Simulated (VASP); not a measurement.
# Band-edge properties of PbSe, part 4 of 6

Aim: the gap of PbSe, the masses at its band edges and their response to strain. The start is a cell from a database of measured crystal structures.

VASP 6.6.1, plane waves and PAW; the level of theory is named at each step.

So far, least gap on mesh and path (eV): step 3 (bands on a dense mesh, PBE) 0.291; step 5 (bands with spin-orbit coupling, PBE, spin-orbit coupling) 0.0958.

## (7) Dielectric tensor, Born charges and zone-centre modes (continued)

Level of this step: PBE; plane waves and PAW (Pb_d, Se) (VASP).

Infrared lines, with heights relative to the strongest:

```tsv
position (cm⁻¹)	lines merged	squared mode dipole, relative
57	3	100
```

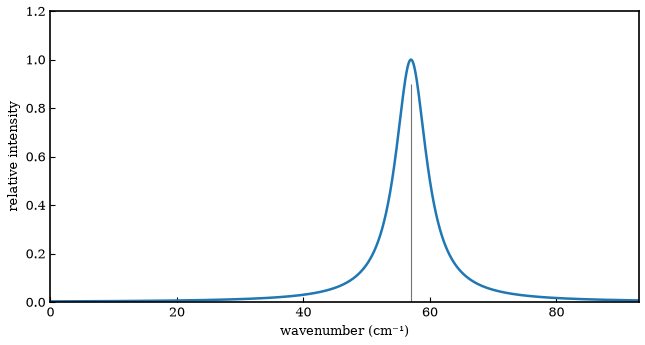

The infrared spectrum, broadened with Lorentzians of width 6 cm⁻¹; bars mark the lines.

Transverse limit, no LO-TO splitting. The modes at Γ (shares of kinetic energy by element, %):

```tsv
mode	frequency (cm⁻¹)	symmetry	IR	Pb %	Se %
1	-0.6	acoustic	4.4e-5	71	29
2	-0.6	acoustic	4.4e-5	71	29
3	-0.6	acoustic	4.4e-5	71	29
4	57.0	T1u	0.38	29	71
5	57.0	T1u	0.38	29	71
6	57.0	T1u	0.38	29	71
```

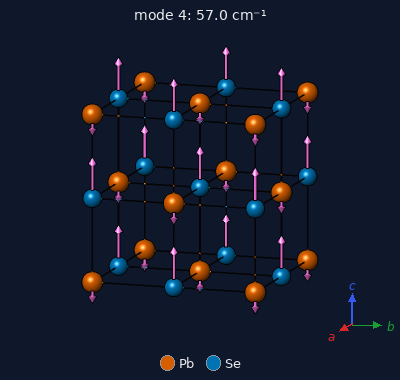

Displacement patterns of mode 4 at Γ; arrows are exaggerated. Some periodic images of atoms are drawn too.

## (8) Bands on the mesh of the strain series

The unstrained gap is taken on the mesh of the strained cells, so that mesh errors cancel.

INCAR reads:

```
SYSTEM = PbSe
PREC = Accurate
ENCUT = 400
EDIFF = 1E-06
NELM = 100
ISMEAR = 0
SIGMA = 0.02
LREAL = .FALSE.
ALGO = Normal
GGA = PE
NBANDS = 22
LORBIT = 11
LWAVE = .FALSE.
LCHARG = .FALSE.
KPAR = 4
ISIF = 2
```

POSCAR reads:

```
PbSe
1.0
    0.0000000000      3.0606500000      3.0606500000
    3.0606500000      0.0000000000      3.0606500000
    3.0606500000      3.0606500000      0.0000000000
Pb Se
1 1
Direct
    0.0000000000      0.0000000000      0.0000000000
    0.5000000000      0.5000000000      0.5000000000
```

KPOINTS reads:

```
Automatic mesh
0
Gamma
8 8 8
0 0 0
```

KPOINTS_OPT reads:

```
Line mode
16
Line-mode
Reciprocal
  0.00000000   0.00000000   0.00000000 GAMMA
  0.50000000   0.00000000   0.50000000 X

  0.50000000   0.00000000   0.50000000 X
  0.50000000   0.25000000   0.75000000 W

  0.50000000   0.25000000   0.75000000 W
  0.37500000   0.37500000   0.75000000 K

  0.37500000   0.37500000   0.75000000 K
  0.00000000   0.00000000   0.00000000 GAMMA

  0.00000000   0.00000000   0.00000000 GAMMA
  0.50000000   0.50000000   0.50000000 L

  0.50000000   0.50000000   0.50000000 L
  0.62500000   0.25000000   0.62500000 U

  0.62500000   0.25000000   0.62500000 U
  0.50000000   0.25000000   0.75000000 W

  0.50000000   0.25000000   0.75000000 W
  0.50000000   0.50000000   0.50000000 L

  0.50000000   0.50000000   0.50000000 L
  0.37500000   0.37500000   0.75000000 K

  0.62500000   0.25000000   0.62500000 U
  0.50000000   0.00000000   0.50000000 X
```

The projector-augmented-wave data sets are Pb_d and Se (PBE family, release 64).

Run with:

```
$ mpirun -np 4 vasp_std
```

The program printed:

```text
[... set-up lines as in an earlier step ...]
 entering main loop
       N       E                     dE             d eps       ncg     rms          rms(c)
DAV:   1     0.158082233800E+03    0.15808E+03   -0.76331E+03  1276   0.751E+02
DAV:   2     0.383676989890E+01   -0.15425E+03   -0.14543E+03  1386   0.249E+02
DAV:   3    -0.816848123367E+01   -0.12005E+02   -0.11917E+02  1574   0.746E+01
DAV:   4    -0.845641092933E+01   -0.28793E+00   -0.28776E+00  1542   0.120E+01
DAV:   5    -0.846635726364E+01   -0.99463E-02   -0.99457E-02  1742   0.227E+00    0.278E+00
DAV:   6    -0.817978659308E+01    0.28657E+00   -0.55195E-01  1972   0.444E+00    0.158E+00
DAV:   7    -0.817524445135E+01    0.45421E-02   -0.11296E-01  1624   0.131E+00    0.855E-01
DAV:   8    -0.817861507788E+01   -0.33706E-02   -0.11820E-02  1554   0.947E-01    0.140E-01
DAV:   9    -0.817818565986E+01    0.42942E-03   -0.23949E-03  1996   0.392E-01    0.520E-02
DAV:  10    -0.817823934583E+01   -0.53686E-04   -0.24553E-04  1510   0.697E-02    0.202E-02
DAV:  11    -0.817825230716E+01   -0.12961E-04   -0.52756E-05  1568   0.558E-02    0.126E-02
DAV:  12    -0.817825206723E+01    0.23993E-06   -0.27501E-06  1590   0.950E-03
   1 F= -.81782521E+01 E0= -.81782521E+01  d E =-.189146E-12
 Start KPOINTS_OPT (optional k-point list driver)
k-point batch [1-29\160]
       N       E                     dE             ncg
DAV:   1     0.131015030755E+04   -0.11703E+05     1276
DAV:   2    -0.326932375452E+04   -0.45795E+04     1390
DAV:   3    -0.361667994315E+04   -0.34736E+03     1570
DAV:   4    -0.362486844693E+04   -0.81885E+01     1564
DAV:   5    -0.362517474254E+04   -0.30630E+00     1816
DAV:   6    -0.362518383352E+04   -0.90910E-02     1672
DAV:   7    -0.362518405060E+04   -0.21707E-03     1880
DAV:   8    -0.362518405244E+04   -0.18426E-05     1302
DAV:   9    -0.362518405262E+04   -0.18662E-06     1090
[...]
k-point batch [146-160\160]
       N       E                     dE             ncg
DAV:   1     0.830890856049E+04   -0.87258E+04      660
DAV:   2     0.600042132227E+04   -0.23085E+04      712
DAV:   3     0.582575601508E+04   -0.17467E+03      860
DAV:   4     0.582154786389E+04   -0.42082E+01      842
DAV:   5     0.582139563611E+04   -0.15223E+00      920
DAV:   6     0.582139153320E+04   -0.41029E-02      874
DAV:   7     0.582139142067E+04   -0.11254E-03      968
DAV:   8     0.582139142004E+04   -0.62957E-06      740
```

It took 39 s on 4 MPI ranks of AMD EPYC 7R43, shared host; peak memory 0.58 GiB.

From OUTCAR (step 8):

```text
   k-points           NKPTS =     29   k-points in BZ     NKDIM =     29   number of bands    NBANDS=     22

   NELECT =      20.0000    total number of electrons

 E-fermi :   5.1592

 k-point     1 :       0.0000    0.0000    0.0000
  band No.  band energies     occupation
    ...
      6      -8.5251      2.00000
      7      -1.2349      2.00000
      8       3.1905      2.00000
      9       3.1905      2.00000
     10       3.1905      2.00000
     11       9.7809      0.00000
     12       9.7809      0.00000
     13       9.7809      0.00000
     14      11.5849      0.00000
     15      11.5849      0.00000
    ...

  Total        0.8516444      0.8516444      0.8516444      0.0000000      0.0000000     -0.0000000
  in kB       23.7956666     23.7956666     23.7956666      0.0000000      0.0000000     -0.0000000
  external PRESSURE =      23.7956666 kB  Pullay stress =       0.0000000 kB

  FREE ENERGIE OF THE ION-ELECTRON SYSTEM (eV)
  ---------------------------------------------------
  free  energy   TOTEN  =        -8.1782520672 eV

  energy  without entropy=       -8.1782520672  energy(sigma->0) =       -8.17825207

[... 9 parts as in an earlier step ...]

[... 8 further parts left out ...]
```

Numbers from this step:

```
SCF cycles                        : 12
bands                             : 22
irreducible k-points              : 29
free energy (TOTEN)               : -8.178 eV
Fermi energy                      : 5.159 eV
pressure                          : 2.380 GPa
least gap on mesh and path        : 0.2913 eV
least direct gap on mesh and path : 0.2913 eV
```

Electronic bands along the path, in eV, zero at the valence-band top; v1 is the highest filled band, c1 the lowest empty one:

```tsv
point	v4	v3	v2	v1	c1	c2	c3	c4
Γ	-6.30	-1.88	-1.88	-1.88	4.71	4.71	4.71	6.51
X	-7.38	-4.98	-3.24	-3.24	3.69	5.61	5.61	6.05
W	-8.02	-4.23	-4.23	-0.80	1.89	4.95	4.95	7.73
K	-8.04	-4.58	-2.73	-2.40	3.39	4.01	5.44	5.82
Γ	-6.30	-1.88	-1.88	-1.88	4.71	4.71	4.71	6.51
L	-8.80	-1.47	-1.47	0.00	0.29	1.70	1.70	8.55
U	-8.04	-4.58	-2.73	-2.40	3.39	4.01	5.44	5.82
W	-8.02	-4.23	-4.23	-0.80	1.89	4.95	4.95	7.73
L	-8.80	-1.47	-1.47	0.00	0.29	1.70	1.70	8.55
K	-8.04	-4.58	-2.73	-2.40	3.39	4.01	5.44	5.82
jump to U	-8.04	-4.58	-2.73	-2.40	3.39	4.01	5.44	5.82
X	-7.38	-4.98	-3.24	-3.24	3.69	5.61	5.61	6.05
```

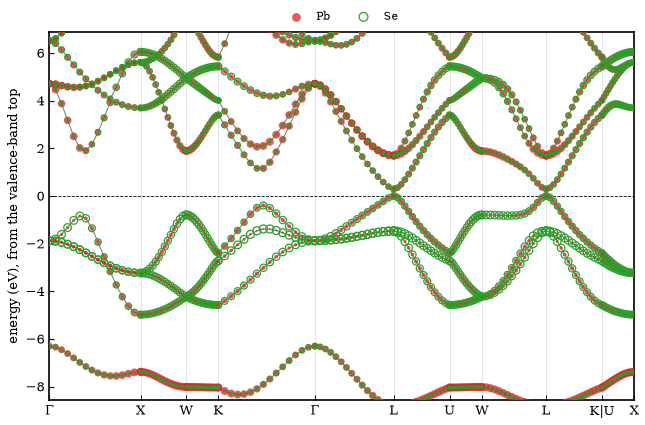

Electronic bands along the path; dots are coloured as in the legend, and their area grows with the weight.

On this path the gap is direct, 0.29 eV, with the valence top at L and the conduction bottom at L.

## (9) Strained cell, atoms relaxed, strain hydrostatic -0.5 %

Strain can move atoms inside the cell where symmetry leaves them free, so a relaxation comes before the gap is read.

Changes to INCAR since step 8:

```diff
@@ -10,3 +10,3 @@
 GGA = PE
-NBANDS = 22
+NBANDS = 16
 LORBIT = 11
@@ -15,2 +15,5 @@
 KPAR = 4
+IBRION = 2
+NSW = 30
 ISIF = 2
+EDIFFG = -0.003
```

POSCAR reads:

```
PbSe
1.0
    0.0000000000      3.0453467500      3.0453467500
    3.0453467500      0.0000000000      3.0453467500
    3.0453467500      3.0453467500      0.0000000000
Pb Se
1 1
Direct
    0.0000000000      0.0000000000      0.0000000000
    0.5000000000      0.5000000000      0.5000000000
```

KPOINTS is that of step 8.

Run with:

```
$ mpirun -np 4 vasp_std
```

The program printed:

```text
[... set-up lines as in an earlier step ...]
 entering main loop
       N       E                     dE             d eps       ncg     rms          rms(c)
DAV:   1     0.142296639356E+03    0.14230E+03   -0.83313E+03   928   0.104E+03
DAV:   2     0.138530105495E+01   -0.14091E+03   -0.13673E+03   992   0.294E+02
DAV:   3    -0.825273759755E+01   -0.96380E+01   -0.96088E+01  1216   0.836E+01
DAV:   4    -0.843420464913E+01   -0.18147E+00   -0.18143E+00  1112   0.139E+01
DAV:   5    -0.844122794959E+01   -0.70233E-02   -0.70232E-02  1328   0.246E+00    0.281E+00
DAV:   6    -0.816513186144E+01    0.27610E+00   -0.70820E-01  1416   0.609E+00    0.161E+00
DAV:   7    -0.815978417288E+01    0.53477E-02   -0.11681E-01  1112   0.174E+00    0.868E-01
DAV:   8    -0.816302910206E+01   -0.32449E-02   -0.12384E-02  1152   0.129E+00    0.147E-01
DAV:   9    -0.816269550439E+01    0.33360E-03   -0.24144E-03  1416   0.520E-01    0.480E-02
DAV:  10    -0.816275221628E+01   -0.56712E-04   -0.20304E-04  1104   0.857E-02    0.169E-02
DAV:  11    -0.816275923490E+01   -0.70186E-05   -0.56231E-05  1256   0.786E-02    0.839E-03
DAV:  12    -0.816275918635E+01    0.48544E-07   -0.30094E-06  1080   0.121E-02
   1 F= -.81627592E+01 E0= -.81627592E+01  d E =-.816276E+01
 curvature:   0.00 expect dE= 0.000E+00 dE for cont linesearch  0.000E+00
 trial: gam= 0.00000 g(F)=  0.532E-61 g(S)=  0.000E+00 ort = 0.000E+00 (trialstep = 0.100E+01)
 search vector abs. value=  0.100E-09
 reached required accuracy - stopping structural energy minimisation
```

The job ended after 8.4 s (4 MPI ranks; peak memory 0.49 GiB; 28 s of CPU time).

Parts of OUTCAR (step 9):

```text
   ENCUT  =  400.0 eV  29.40 Ry    5.42 a.u.   7.02  7.02  7.02*2*pi/ulx,y,z

   NELECT =      20.0000    total number of electrons

 E-fermi :   5.3619

 k-point     1 :       0.0000    0.0000    0.0000
  band No.  band energies     occupation
    ...
      6      -8.4664      2.00000
      7      -1.0224      2.00000
      8       3.3094      2.00000
      9       3.3094      2.00000
     10       3.3094      2.00000
     11      10.0024      0.00000
     12      10.0024      0.00000
     13      10.0024      0.00000
     14      11.7394      0.00000
     15      11.7394      0.00000
    ...

  Total        1.1534063      1.1534063      1.1534063      0.0000000      0.0000000      0.0000000
  in kB       32.7154305     32.7154305     32.7154305      0.0000000      0.0000000      0.0000000
  external PRESSURE =      32.7154305 kB  Pullay stress =       0.0000000 kB

 POSITION                                       TOTAL-FORCE (eV/Angst)
 -----------------------------------------------------------------------------------
      0.00000      0.00000      0.00000        -0.000000      0.000000      0.000000
      3.04535      3.04535      3.04535         0.000000     -0.000000     -0.000000
 -----------------------------------------------------------------------------------
    total drift:                               -0.000000      0.000000      0.000000

  FREE ENERGIE OF THE ION-ELECTRON SYSTEM (eV)
  ---------------------------------------------------
  free  energy   TOTEN  =        -8.1627591864 eV

  energy  without entropy=       -8.1627591864  energy(sigma->0) =       -8.16275919

[... 5 parts as in an earlier step ...]

[... 12 further parts left out ...]
```

CONTCAR:

```
PbSe
   1.00000000000000
     0.0000000000000000    3.0453467500000002    3.0453467500000002
     3.0453467500000002    0.0000000000000000    3.0453467500000002
     3.0453467500000002    3.0453467500000002    0.0000000000000000
  Pb              Se
     1     1
Direct
     0.0000000000000000    0.0000000000000000    0.0000000000000000
     0.5000000000000000    0.5000000000000000    0.5000000000000000
```

The forces vanish from the start, and no atom moves.

Numbers from this step:

```
bands                          : 16
free energy (TOTEN)            : -8.163 eV
Fermi energy                   : 5.362 eV
pressure                       : 3.272 GPa
gap on the k-mesh              : 0.2399 eV
least direct gap on the k-mesh : 0.2399 eV
```

## (10) Bands of the strained cell, strain hydrostatic -0.5 %

The gap is read at the strained, relaxed geometry.

Changes to INCAR since step 9:

```diff
@@ -10,3 +10,3 @@
 GGA = PE
-NBANDS = 16
+NBANDS = 22
 LORBIT = 11
@@ -15,5 +15,2 @@
 KPAR = 4
-IBRION = 2
-NSW = 30
 ISIF = 2
-EDIFFG = -0.003
```

POSCAR is that of step 9.

KPOINTS is that of step 9.

KPOINTS_OPT is that of step 8.

Run with:

```
$ mpirun -np 4 vasp_std
```

The program printed:

```text
[... set-up lines as in an earlier step ...]
 entering main loop
       N       E                     dE             d eps       ncg     rms          rms(c)
DAV:   1     0.148847333208E+03    0.14885E+03   -0.77569E+03  1316   0.768E+02
DAV:   2     0.275644206389E+01   -0.14609E+03   -0.13856E+03  1344   0.244E+02
DAV:   3    -0.818199547291E+01   -0.10938E+02   -0.10859E+02  1622   0.705E+01
DAV:   4    -0.843198352947E+01   -0.24999E+00   -0.24987E+00  1506   0.113E+01
DAV:   5    -0.844133104239E+01   -0.93475E-02   -0.93471E-02  1804   0.214E+00    0.280E+00
DAV:   6    -0.816479675387E+01    0.27653E+00   -0.52468E-01  1988   0.443E+00    0.163E+00
DAV:   7    -0.815981766815E+01    0.49791E-02   -0.10895E-01  1602   0.131E+00    0.858E-01
DAV:   8    -0.816300643596E+01   -0.31888E-02   -0.10874E-02  1558   0.927E-01    0.115E-01
DAV:   9    -0.816270234465E+01    0.30409E-03   -0.19717E-03  1934   0.365E-01    0.529E-02
DAV:  10    -0.816274682532E+01   -0.44481E-04   -0.21741E-04  1516   0.664E-02    0.201E-02
DAV:  11    -0.816275962330E+01   -0.12798E-04   -0.52292E-05  1558   0.582E-02    0.144E-02
DAV:  12    -0.816275925555E+01    0.36775E-06   -0.29733E-06  1604   0.917E-03
   1 F= -.81627593E+01 E0= -.81627593E+01  d E =-.909846E-19
 Start KPOINTS_OPT (optional k-point list driver)
k-point batch [1-29\160]
       N       E                     dE             ncg
DAV:   1     0.133183784992E+04   -0.11622E+05     1296
DAV:   2    -0.319471249267E+04   -0.45266E+04     1378
DAV:   3    -0.353718967584E+04   -0.34248E+03     1564
DAV:   4    -0.354546893183E+04   -0.82793E+01     1572
DAV:   5    -0.354577088911E+04   -0.30196E+00     1776
DAV:   6    -0.354578246927E+04   -0.11580E-01     1744
DAV:   7    -0.354578260027E+04   -0.13100E-03     1820
DAV:   8    -0.354578260138E+04   -0.11095E-05     1278
DAV:   9    -0.354578260162E+04   -0.23867E-06     1080
[...]
k-point batch [146-160\160]
       N       E                     dE             ncg
DAV:   1     0.823107532610E+04   -0.82783E+04      682
DAV:   2     0.596851972218E+04   -0.22626E+04      704
DAV:   3     0.580088403614E+04   -0.16764E+03      874
DAV:   4     0.579707953980E+04   -0.38045E+01      782
DAV:   5     0.579694249515E+04   -0.13704E+00      920
DAV:   6     0.579693550693E+04   -0.69882E-02      882
DAV:   7     0.579693538066E+04   -0.12627E-03      948
DAV:   8     0.579693537967E+04   -0.98716E-06      692
```

Elapsed: 51 s, on 4 MPI ranks; peak memory 0.59 GiB.

OUTCAR, selected parts (step 10):

```text
   NELECT =      20.0000    total number of electrons

 E-fermi :   5.3940

 k-point     1 :       0.0000    0.0000    0.0000
  band No.  band energies     occupation
    ...
      6      -8.4664      2.00000
      7      -1.0223      2.00000
      8       3.3094      2.00000
      9       3.3094      2.00000
     10       3.3094      2.00000
     11      10.0024      0.00000
     12      10.0024      0.00000
     13      10.0024      0.00000
     14      11.7394      0.00000
     15      11.7394      0.00000
    ...

  Total        1.1524335      1.1524335      1.1524335      0.0000000     -0.0000000      0.0000000
  in kB       32.6878383     32.6878383     32.6878383      0.0000000     -0.0000000      0.0000000
  external PRESSURE =      32.6878383 kB  Pullay stress =       0.0000000 kB

 POSITION                                       TOTAL-FORCE (eV/Angst)
 -----------------------------------------------------------------------------------
      0.00000      0.00000      0.00000        -0.000000      0.000000     -0.000000
      3.04535      3.04535      3.04535         0.000000     -0.000000      0.000000
 -----------------------------------------------------------------------------------
    total drift:                               -0.000000      0.000000      0.000000

  FREE ENERGIE OF THE ION-ELECTRON SYSTEM (eV)
  ---------------------------------------------------
  free  energy   TOTEN  =        -8.1627592556 eV

  energy  without entropy=       -8.1627592556  energy(sigma->0) =       -8.16275926

[... 9 parts as in an earlier step ...]

[... 8 further parts left out ...]
```

This step gave:

- bands: 22
- Fermi energy: 5.394 eV
- pressure: 3.269 GPa
- least gap on mesh and path: 0.2398 eV
- least direct gap on mesh and path: 0.2398 eV
- valence top at k: 0.5, 0.5, 0.5
- least direct gap at k: 0.5, 0.5, 0.5

Electronic bands along the path, in eV, zero at the valence-band top; v1 is the highest filled band, c1 the lowest empty one:

```tsv
point	v4	v3	v2	v1	c1	c2	c3	c4
Γ	-6.29	-1.96	-1.96	-1.96	4.73	4.73	4.73	6.47
X	-7.42	-5.13	-3.35	-3.35	3.61	5.65	5.65	6.10
W	-8.09	-4.36	-4.36	-0.84	1.86	4.94	4.94	7.74
K	-8.12	-4.71	-2.83	-2.47	3.38	4.02	5.46	5.80
Γ	-6.29	-1.96	-1.96	-1.96	4.73	4.73	4.73	6.47
L	-8.91	-1.54	-1.54	0.00	0.24	1.65	1.65	8.55
U	-8.12	-4.71	-2.83	-2.47	3.38	4.02	5.46	5.80
W	-8.09	-4.36	-4.36	-0.84	1.86	4.94	4.94	7.74
L	-8.91	-1.54	-1.54	0.00	0.24	1.65	1.65	8.55
K	-8.12	-4.71	-2.83	-2.47	3.38	4.02	5.46	5.80
jump to U	-8.12	-4.71	-2.83	-2.47	3.38	4.02	5.46	5.80
X	-7.42	-5.13	-3.35	-3.35	3.61	5.65	5.65	6.10
```

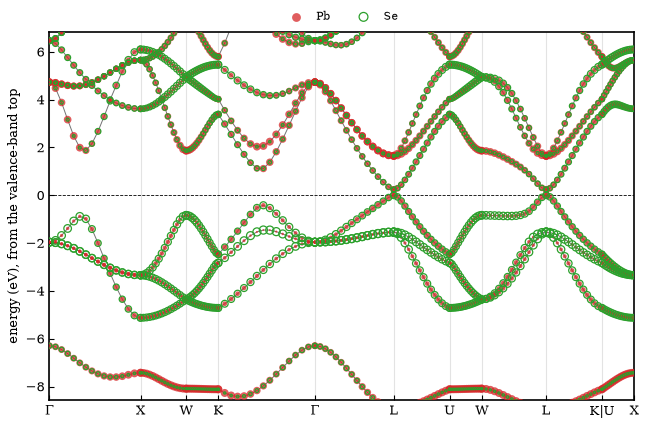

Electronic bands along the path; dots are coloured as in the legend, and their area grows with the weight.

Between step 8 and this run (strain hydrostatic -0.5 %) the value for the least gap on mesh and path moves from 0.291 eV to 0.240 eV.

## (11) Strained cell, atoms relaxed, strain hydrostatic 0.5 %

Changes to INCAR since step 10:

```diff
@@ -10,3 +10,3 @@
 GGA = PE
-NBANDS = 22
+NBANDS = 16
 LORBIT = 11
@@ -15,2 +15,5 @@
 KPAR = 4
+IBRION = 2
+NSW = 30
 ISIF = 2
+EDIFFG = -0.003
```

POSCAR reads:

```
PbSe
1.0
    0.0000000000      3.0759532500      3.0759532500
    3.0759532500      0.0000000000      3.0759532500
    3.0759532500      3.0759532500      0.0000000000
Pb Se
1 1
Direct
    0.0000000000      0.0000000000      0.0000000000
    0.5000000000      0.5000000000      0.5000000000
```

KPOINTS is that of step 10.

Run with:

```
$ mpirun -np 4 vasp_std
```

The program printed:

```text
[... set-up lines as in an earlier step ...]
 entering main loop
       N       E                     dE             d eps       ncg     rms          rms(c)
DAV:   1     0.146269435806E+03    0.14627E+03   -0.83370E+03   928   0.105E+03
DAV:   2     0.197473866336E+01   -0.14429E+03   -0.14080E+03   992   0.296E+02
DAV:   3    -0.828660065658E+01   -0.10261E+02   -0.10230E+02  1240   0.856E+01
DAV:   4    -0.848032364171E+01   -0.19372E+00   -0.19369E+00  1112   0.147E+01
[...]
DAV:  10    -0.818920736812E+01   -0.83209E-04   -0.22625E-04  1088   0.949E-02    0.185E-02
DAV:  11    -0.818921472522E+01   -0.73571E-05   -0.51075E-05  1272   0.773E-02    0.767E-03
DAV:  12    -0.818921481312E+01   -0.87894E-07   -0.27940E-06  1136   0.124E-02
   1 F= -.81892148E+01 E0= -.81892148E+01  d E =-.818921E+01
[...]
reached required accuracy - stopping structural energy minimisation
```

Wall time 11 s (4 MPI ranks); peak memory 0.49 GiB; 41 s of CPU time.

Parts of OUTCAR (step 11):

```text
  Total        0.5633142      0.5633142      0.5633142      0.0000000     -0.0000000      0.0000000
  in kB       15.5057250     15.5057250     15.5057250      0.0000000     -0.0000000      0.0000000
  external PRESSURE =      15.5057250 kB  Pullay stress =       0.0000000 kB

 POSITION                                       TOTAL-FORCE (eV/Angst)
 -----------------------------------------------------------------------------------
      0.00000      0.00000      0.00000         0.000000     -0.000000      0.000000
      3.07595      3.07595      3.07595        -0.000000      0.000000     -0.000000
 -----------------------------------------------------------------------------------
    total drift:                               -0.000000      0.000000      0.000000

  FREE ENERGIE OF THE ION-ELECTRON SYSTEM (eV)
  ---------------------------------------------------
  free  energy   TOTEN  =        -8.1892148131 eV

  energy  without entropy=       -8.1892148131  energy(sigma->0) =       -8.18921481

[... 2 parts as in an earlier step ...]

[... 2 further parts left out ...]
[key lines of the parts left out:]
E-fermi :   5.0349
```

The forces vanish from the start, and no atom moves.

(Continued in part 5 of 6.)

[Lines on the potential files, build, host, timing and source positions are cut from VASP's logs without a mark.]

[Logs are printed without paths, hosts, clocks, repeated set-up lines and the standing remarks that a program may print on its own settings, such as how far it seeks lower states.]

[Hosts, paths, dates, database ids (printed as entryN), source tags and the programs' standing remarks are cut or masked in the printed files.]

[In band tables of VASP the shares of atoms and orbitals are scaled to a sum of 1 inside the atoms' spheres.]
